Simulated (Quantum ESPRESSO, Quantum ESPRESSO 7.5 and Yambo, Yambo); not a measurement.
**WSeS (2H monolayer (Janus)): G0W0 with Yambo, start to end**

Aim: the G0W0 gap of WSeS (2H monolayer (Janus)) on PBE with spin-orbit coupling, step by step.

Main program and level: Quantum ESPRESSO 7.5 and Yambo 5.3.0; PBE and many-body steps on it, plane waves.

**Experimental background.**

- Gap 1.84 eV: optical gap, neutral exciton emission from PL; photoluminescence; 300 K; monolayer (non-encapsulated monolayer on SiO2/Si) (“The Defects Genome of 2D Janus Transition Metal Dichalcogenides”, 2024, arxiv:2403.06165).

## (1) The starting structure

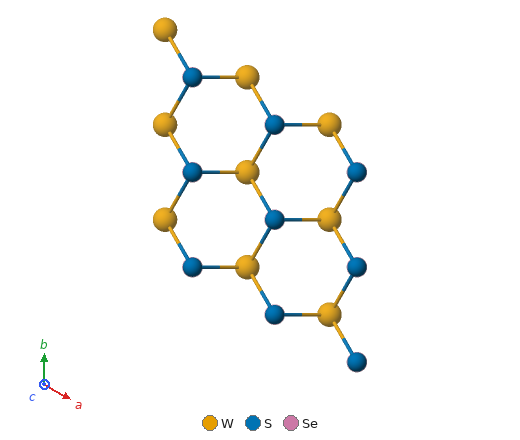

The cell as given, from above (tungsten orange, sulfur blue, selenium pink). 3×3×1 cells are drawn.

The cell holds 3 atoms: 1 W, 1 S and 1 Se. Cell: a = 3.253 Å, b = 3.253 Å, c = 16.000 Å, α = 90.0°, β = 90.0°, γ = 120.0°. Vacuum lies along c.

The structure was relaxed with PBE. The runs that relaxed it are not among those shown.

## (2) Ground state

This step: Quantum ESPRESSO 7.5; DFT, PBE with spin-orbit coupling, plane waves, norm-conserving pseudopotentials.

The ground-state density comes first.

Input file pw.in:

```
&control
  calculation = 'scf'
  prefix = 'x'
  outdir = 'o'
  pseudo_dir = 'pseudo'
/
&system
  ibrav = 0
  nat = 3
  ntyp = 3
  ecutwfc = 104.0
  nbnd = 54
  force_symmorphic = .true.
  noncolin = .true.
  lspinorb = .true.
/
&electrons
  conv_thr = 1e-10
  electron_maxstep = 80
  mixing_beta = 0.5
/
ATOMIC_SPECIES
  W 183.84 W.upf
  S 32.06 S.upf
  Se 78.971 Se.upf
CELL_PARAMETERS angstrom
  3.2527335269 -0.0000000002 0.0000000000
  -1.6263667633 2.8169498662 0.0000000000
  0.0000000000 0.0000000000 16.0000000000
ATOMIC_POSITIONS crystal
  W 0.3333333333 0.6666666667 0.5036869203
  S 0.6666666667 0.3333333333 0.5997416286
  Se 0.6666666667 0.3333333333 0.3965714510
K_POINTS automatic
  12 12 1 0 0 0
```

Launch:

```bash
OMP_NUM_THREADS=1 mpirun -n 4 pw.x -nk 4 -in pw.in > pw.out
```

The log of the run:

```text
Program PWSCF v.7.5 starts

     This program is part of the open-source Quantum ESPRESSO suite
     for quantum simulation of materials; please cite
         "P. Giannozzi et al., J. Phys.:Condens. Matter 21 395502 (2009);
         "P. Giannozzi et al., J. Phys.:Condens. Matter 29 465901 (2017);
         "P. Giannozzi et al., J. Chem. Phys. 152 154105 (2020);
     in publications or presentations arising from this work. More details at
     Message from routine setup:
     using ibrav=0 with symmetry is DISCOURAGED, use correct ibrav instead

     G-vector sticks info

     bravais-lattice index     =            0
     lattice parameter (alat)  =       6.1468  a.u.
     unit-cell volume          =     989.3369 (a.u.)^3
     number of atoms/cell      =            3
     number of atomic types    =            3
     number of electrons       =        44.00
     number of Kohn-Sham states=           54
     kinetic-energy cutoff     =     104.0000  Ry
     charge density cutoff     =     416.0000  Ry
     scf convergence threshold =      1.0E-10
     mixing beta               =       0.5000
     number of iterations used =            8  plain     mixing
     Exchange-correlation= PBE
                           (   1   4   3   4   0   0   0)
     Non magnetic calculation with spin-orbit

     celldm(1)=   6.146776  celldm(2)=   0.000000  celldm(3)=   0.000000
     celldm(4)=   0.000000  celldm(5)=   0.000000  celldm(6)=   0.000000

     crystal axes: (cart. coord. in units of alat)
               a(1) = (   1.000000  -0.000000   0.000000 )
               a(2) = (  -0.500000   0.866025   0.000000 )
               a(3) = (   0.000000   0.000000   4.918940 )

     reciprocal axes: (cart. coord. in units 2 pi/alat)
               b(1) = (  1.000000  0.577350 -0.000000 )
               b(2) = (  0.000000  1.154701 -0.000000 )
               b(3) = ( -0.000000 -0.000000  0.203296 )
     Pseudo is Norm-conserving + core correction, Zval = 14.0
     Generated using ONCVPSP code by D. R. Hamann
     Using radial grid of 1396 points, 14 beta functions with:
     Pseudo is Norm-conserving + core correction, Zval =  6.0
     Generated using ONCVPSP code by D. R. Hamann
     Using radial grid of 1146 points, 10 beta functions with:
     Pseudo is Norm-conserving + core correction, Zval = 24.0
     Generated using ONCVPSP code by D. R. Hamann
     Using radial grid of 1214 points, 10 beta functions with:
     W                14.00   183.84000     W ( 1.00)
     S                 6.00    32.06000     S ( 1.00)
     Se               24.00    78.97100     Se( 1.00)

      6 Sym. Ops. (no inversion) found

   Cartesian axes

     site n.     atom                  positions (alat units)
         1        W      tau(   1) = (  -0.0000000   0.5773503   2.4776056  )
         2        S      tau(   2) = (   0.5000000   0.2886751   2.9500929  )
         3        Se     tau(   3) = (   0.5000000   0.2886751   1.9507110  )

     number of k points=    19
                       cart. coord. in units 2pi/alat
        k(    1) = (   0.0000000   0.0000000   0.0000000), wk =   0.0069444
        k(    2) = (   0.0000000   0.0962250   0.0000000), wk =   0.0416667
        k(    3) = (   0.0000000   0.1924501   0.0000000), wk =   0.0416667
        k(    4) = (   0.0000000   0.2886751   0.0000000), wk =   0.0416667
        k(    5) = (   0.0000000   0.3849002   0.0000000), wk =   0.0416667
        k(    6) = (   0.0000000   0.4811252   0.0000000), wk =   0.0416667
        k(    7) = (  -0.0000000  -0.5773503   0.0000000), wk =   0.0208333
        k(    8) = (   0.0833333   0.1443376   0.0000000), wk =   0.0416667
        k(    9) = (   0.0833333   0.2405626   0.0000000), wk =   0.0833333
        k(   10) = (   0.0833333   0.3367877   0.0000000), wk =   0.0833333
     [... 7 further rows ...]
        k(   18) = (   0.2500000   0.5292377   0.0000000), wk =   0.0833333
        k(   19) = (   0.3333333   0.5773503   0.0000000), wk =   0.0138889

     Dense  grid:   141497 G-vectors     FFT dimensions: (  40,  40, 200)

     Initial potential from superposition of free atoms

     starting charge      43.9994, renormalised to      44.0000
     Starting wfcs are   54 randomized atomic wfcs

     per-process dynamical memory:   343.6 Mb

     Self-consistent Calculation

     iteration #  1     ecut=   104.00 Ry     beta= 0.50

     Threshold (ethr) on eigenvalues was too large:
     Diagonalizing with lowered threshold

     total energy              =    -850.62820329 Ry
     estimated scf accuracy    <       0.09918226 Ry

     iteration #  2     ecut=   104.00 Ry     beta= 0.50

     total energy              =    -850.61401401 Ry
     estimated scf accuracy    <       0.19778010 Ry

     iteration #  3     ecut=   104.00 Ry     beta= 0.50

     total energy              =    -850.64883968 Ry
     estimated scf accuracy    <       0.05371120 Ry

     iteration #  4     ecut=   104.00 Ry     beta= 0.50

     total energy              =    -850.65414761 Ry
     estimated scf accuracy    <       0.00131929 Ry

     iteration #  5     ecut=   104.00 Ry     beta= 0.50

     total energy              =    -850.65426335 Ry
     estimated scf accuracy    <       0.00276128 Ry

     iteration #  6     ecut=   104.00 Ry     beta= 0.50

     total energy              =    -850.65456922 Ry
     estimated scf accuracy    <       0.00008148 Ry

     iteration #  7     ecut=   104.00 Ry     beta= 0.50

     total energy              =    -850.65458483 Ry
     estimated scf accuracy    <       0.00000518 Ry

     iteration #  8     ecut=   104.00 Ry     beta= 0.50

     total energy              =    -850.65458561 Ry
     estimated scf accuracy    <       0.00000079 Ry

     iteration #  9     ecut=   104.00 Ry     beta= 0.50

     total energy              =    -850.65458577 Ry
     estimated scf accuracy    <       0.00000002 Ry

     iteration # 10     ecut=   104.00 Ry     beta= 0.50

     total energy              =    -850.65458577 Ry
     estimated scf accuracy    <          9.3E-09 Ry

     iteration # 11     ecut=   104.00 Ry     beta= 0.50

     total energy              =    -850.65458578 Ry
     estimated scf accuracy    <          3.5E-10 Ry

     iteration # 12     ecut=   104.00 Ry     beta= 0.50

     End of self-consistent calculation

          k = 0.0000 0.0000 0.0000 ( 17583 PWs)   bands (ev):

  -206.2445-206.2445-149.7234-149.7234-143.8667-143.8667-143.8378-143.8378
   -72.2893 -72.2893 -46.5271 -46.5271 -46.4924 -46.4924 -45.6415 -45.6415
   -45.6111 -45.6111 -45.5960 -45.5960 -43.6720 -43.6720 -33.9391 -33.9391
   -33.8140 -33.8140 -13.1926 -13.1926 -11.7124 -11.7124  -4.6505  -4.6505
    -1.2757  -1.2757  -1.0691  -1.0691  -0.6893  -0.6893   0.1398   0.1398
     0.3908   0.3908   1.5092   1.5092   4.3392   4.3392   4.4346   4.4346
     4.6643   4.6643   4.8139   4.8139   5.8087   5.8087

          k = 0.0000 0.0962 0.0000 ( 17633 PWs)   bands (ev):

  -206.2445-206.2445-149.7234-149.7234-143.8667-143.8667-143.8378-143.8378
   -72.2885 -72.2885 -46.5270 -46.5270 -46.4924 -46.4923 -45.6415 -45.6411
   -45.6112 -45.6112 -45.5962 -45.5956 -43.6756 -43.6746 -33.9412 -33.9408
   -33.8283 -33.8282 -13.0914 -13.0807 -11.6760 -11.6531  -4.5252  -4.5129
    -1.5147  -1.5131  -1.1117  -1.0527  -0.9324  -0.7403  -0.0306   0.0956
     0.3025   0.3544   1.4364   1.4748   4.1576   4.1826   4.3390   4.3490
     4.4904   4.5377   4.7504   4.7896   6.0383   6.0461

          k = 0.0000 0.1925 0.0000 ( 17645 PWs)   bands (ev):

  -206.2445-206.2445-149.7234-149.7234-143.8667-143.8667-143.8378-143.8378
   -72.2862 -72.2862 -46.5267 -46.5267 -46.4923 -46.4922 -45.6411 -45.6404
   -45.6116 -45.6116 -45.5962 -45.5953 -43.6846 -43.6829 -33.9504 -33.9495
   -33.8634 -33.8631 -12.7915 -12.7709 -11.5496 -11.5079  -4.1699  -4.1477
    -2.1852  -2.1682  -1.4296  -1.3443  -0.9499  -0.9139  -0.2221  -0.1863
     0.1286   0.1957   1.1937   1.2283   3.6418   3.7655   4.1311   4.2480
     4.3569   4.3989   5.1329   5.1374   6.4713   6.4771

          k = 0.0000 0.2887 0.0000 ( 17667 PWs)   bands (ev):

     [... further k-points ...]

     highest occupied, lowest unoccupied level (ev):     1.7649    3.1936

!    total energy              =    -850.65458578 Ry
     estimated scf accuracy    <          1.2E-11 Ry

     The total energy is the sum of the following terms:
     one-electron contribution =   -2606.64073169 Ry
     hartree contribution      =    1271.32395494 Ry
     xc contribution           =     -97.30289784 Ry
     ewald contribution        =     581.96508882 Ry

     convergence has been achieved in  12 iterations

     XML data file, charge density, pseudopotentials, collected wavefunctions

=------------------------------------------------------------------------------=
   JOB DONE.
=------------------------------------------------------------------------------=
```

Wall time 4.5 min (4 MPI ranks of Arm Neoverse V1, shared host); peak memory 2.2 GiB.

This step gave:

- total energy: -11573.7452 eV
- gap: 1.429 eV
- k of the valence top: 0.3333, 0.3333, 0
- k of the conduction bottom: 0.3333, 0.3333, 0
- least direct gap: 1.429 eV

The gap is direct, at (0.333, 0.333, 0.000).

## (3) Bands along the symmetry lines

Levels along a band path, at the cheap level, show where the edges lie and whether the meshes to come will hold them.

Input file pw.in:

```
&control
  calculation = 'bands'
  prefix = 'x'
  outdir = 'o'
  pseudo_dir = 'pseudo'
/
&system
  ibrav = 0
  nat = 3
  ntyp = 3
  ecutwfc = 104.0
  nbnd = 56
  force_symmorphic = .true.
  noncolin = .true.
  lspinorb = .true.
/
&electrons
  conv_thr = 1e-9
  electron_maxstep = 80
  diago_full_acc = .true.
  diago_thr_init = 5e-6
/
ATOMIC_SPECIES
  W 183.84 W.upf
  S 32.06 S.upf
  Se 78.971 Se.upf
CELL_PARAMETERS angstrom
  3.2527335269 -0.0000000002 0.0000000000
  -1.6263667633 2.8169498662 0.0000000000
  0.0000000000 0.0000000000 16.0000000000
ATOMIC_POSITIONS crystal
  W 0.3333333333 0.6666666667 0.5036869203
  S 0.6666666667 0.3333333333 0.5997416286
  Se 0.6666666667 0.3333333333 0.3965714510
K_POINTS crystal
  25
  0.00000000 0.00000000 0.00000000 1
  0.06250000 0.00000000 0.00000000 1
  0.12500000 0.00000000 0.00000000 1
  0.18750000 0.00000000 0.00000000 1
  0.25000000 0.00000000 0.00000000 1
  0.31250000 0.00000000 0.00000000 1
  0.37500000 0.00000000 0.00000000 1
  0.43750000 0.00000000 0.00000000 1
  0.50000000 0.00000000 0.00000000 1
  0.47916667 0.04166667 0.00000000 1
  0.45833333 0.08333333 0.00000000 1
  0.43750000 0.12500000 0.00000000 1
  0.41666666 0.16666666 0.00000000 1
  0.39583333 0.20833333 0.00000000 1
  0.37500000 0.25000000 0.00000000 1
  0.35416666 0.29166666 0.00000000 1
  0.33333333 0.33333333 0.00000000 1
  0.29166666 0.29166666 0.00000000 1
  0.25000000 0.25000000 0.00000000 1
  0.20833333 0.20833333 0.00000000 1
  0.16666666 0.16666666 0.00000000 1
  0.12500000 0.12500000 0.00000000 1
  0.08333333 0.08333333 0.00000000 1
  0.04166667 0.04166667 0.00000000 1
  0.00000000 0.00000000 0.00000000 1
```

The log of the run:

```text
[banner, memory and clock lines left out]
Program PWSCF v.7.5 starts

     Atomic positions and unit cell read from directory:
     o/x.save/

     Message from routine setup:
     using ibrav=0 with symmetry is DISCOURAGED, use correct ibrav instead

     G-vector sticks info

     bravais-lattice index     =            0
     lattice parameter (alat)  =       6.1468  a.u.
     unit-cell volume          =     989.3369 (a.u.)^3
     number of atoms/cell      =            3
     number of atomic types    =            3
     number of electrons       =        44.00
     number of Kohn-Sham states=           56
     kinetic-energy cutoff     =     104.0000  Ry
     charge density cutoff     =     416.0000  Ry
     Exchange-correlation= PBE
                           (   1   4   3   4   0   0   0)
     Non magnetic calculation with spin-orbit

     celldm(1)=   6.146776  celldm(2)=   0.000000  celldm(3)=   0.000000
     celldm(4)=   0.000000  celldm(5)=   0.000000  celldm(6)=   0.000000

     crystal axes: (cart. coord. in units of alat)
               a(1) = (   1.000000  -0.000000   0.000000 )
               a(2) = (  -0.500000   0.866025   0.000000 )
               a(3) = (   0.000000   0.000000   4.918940 )

     reciprocal axes: (cart. coord. in units 2 pi/alat)
               b(1) = (  1.000000  0.577350 -0.000000 )
               b(2) = (  0.000000  1.154701 -0.000000 )
               b(3) = ( -0.000000 -0.000000  0.203296 )
     Pseudo is Norm-conserving + core correction, Zval = 14.0
     Generated using ONCVPSP code by D. R. Hamann
     Using radial grid of 1396 points, 14 beta functions with:
     Pseudo is Norm-conserving + core correction, Zval =  6.0
     Generated using ONCVPSP code by D. R. Hamann
     Using radial grid of 1146 points, 10 beta functions with:
     Pseudo is Norm-conserving + core correction, Zval = 24.0
     Generated using ONCVPSP code by D. R. Hamann
     Using radial grid of 1214 points, 10 beta functions with:
     W                14.00   183.84000     W ( 1.00)
     S                 6.00    32.06000     S ( 1.00)
     Se               24.00    78.97100     Se( 1.00)

      6 Sym. Ops. (no inversion) found

   Cartesian axes

     site n.     atom                  positions (alat units)
         1        W      tau(   1) = (  -0.0000000   0.5773503   2.4776056  )
         2        S      tau(   2) = (   0.5000000   0.2886751   2.9500929  )
         3        Se     tau(   3) = (   0.5000000   0.2886751   1.9507110  )

     number of k points=    25
                       cart. coord. in units 2pi/alat
        k(    1) = (   0.0000000   0.0000000   0.0000000), wk =   0.0400000
        k(    2) = (   0.0625000   0.0360844   0.0000000), wk =   0.0400000
        k(    3) = (   0.1250000   0.0721688   0.0000000), wk =   0.0400000
[...]
[... 13 further rows ...]
        k(   24) = (   0.0416667   0.0721688   0.0000000), wk =   0.0400000
        k(   25) = (   0.0000000   0.0000000   0.0000000), wk =   0.0400000

     Dense  grid:   141497 G-vectors     FFT dimensions: (  40,  40, 200)

     The potential is recalculated from file :
     o/x.save/charge-density

     Starting wfcs are   54 randomized atomic wfcs +    2 random wfcs

     Band Structure Calculation

     End of band structure calculation

          k = 0.0000 0.0000 0.0000 ( 17583 PWs)   bands (ev):

  -206.2446-206.2446-149.7235-149.7235-143.8667-143.8667-143.8379-143.8379
   -72.2893 -72.2893 -46.5271 -46.5271 -46.4924 -46.4924 -45.6415 -45.6415
   -45.6111 -45.6111 -45.5960 -45.5960 -43.6720 -43.6720 -33.9391 -33.9391
   -33.8140 -33.8140 -13.1926 -13.1926 -11.7124 -11.7124  -4.6505  -4.6505
[...]
k = 0.0625 0.0361 0.0000 ( 17637 PWs)   bands (ev):

  -206.2446-206.2446-149.7235-149.7235-143.8667-143.8667-143.8379-143.8379
[...]
k = 0.1250 0.0722 0.0000 ( 17649 PWs)   bands (ev):

  -206.2446-206.2446-149.7235-149.7235-143.8667-143.8667-143.8379-143.8379
[...]
k = 0.0417 0.0722 0.0000 ( 17640 PWs)   bands (ev):

  -206.2446-206.2446-149.7235-149.7235-143.8667-143.8667-143.8379-143.8379
[...]
k = 0.0000 0.0000 0.0000 ( 17583 PWs)   bands (ev):

  -206.2446-206.2446-149.7235-149.7235-143.8667-143.8667-143.8379-143.8379
[...]
0.3908   0.3908   1.5092   1.5092   4.3392   4.3392   4.4346   4.4346
     4.6643   4.6643   4.8138   4.8138   5.8086   5.8086   6.6189   6.6189

     XML data file, pseudopotentials, collected wavefunctions
```

Elapsed: 97 s, on 4 MPI ranks; peak memory 1.2 GiB.

Numbers from this step:

```
gap                        : 1.429 eV
k of the valence top       : 0.3333, 0.3333, 0
k of the conduction bottom : 0.3333, 0.3333, 0
least direct gap           : 1.429 eV
```

The gap is 1.429 eV, as in the run before at this level.

Electronic bands along the path, in eV, zero at the top of the highest filled band:

| point | band 41 | band 42 | band 43 | band 44 | band 45 | band 46 | band 47 | band 48 |
| --- | --- | --- | --- | --- | --- | --- | --- | --- |
| Γ | -1.37 | -1.37 | -0.26 | -0.26 | 2.57 | 2.57 | 2.67 | 2.67 |
| M | -1.35 | -1.35 | -1.03 | -1.03 | 2.29 | 2.29 | 2.78 | 2.78 |
| K | -2.59 | -2.52 | -0.44 | 0.00 | 1.43 | 1.46 | 2.86 | 2.86 |
| Γ | -1.37 | -1.37 | -0.26 | -0.26 | 2.57 | 2.57 | 2.67 | 2.67 |

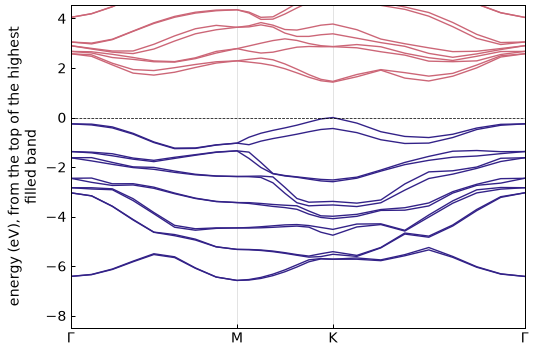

Electronic bands along the path; lines of filled and empty bands in two colours.

(Continued in part 2 of 3.)

[Paths, hosts, dates, memory and timing lines, banners, echoed tables and standing remarks are left out of the program output.]

[Logs are printed without paths, hosts, clocks, repeated set-up lines and the standing remarks that a program may print on its own settings, such as how far it seeks lower states.]

[Runs of the session that timed out or met a known fault of the program may be left out.]

[Hosts, paths, dates, database ids (printed as entryN), source tags and the programs' standing remarks are cut or masked in the printed files.]
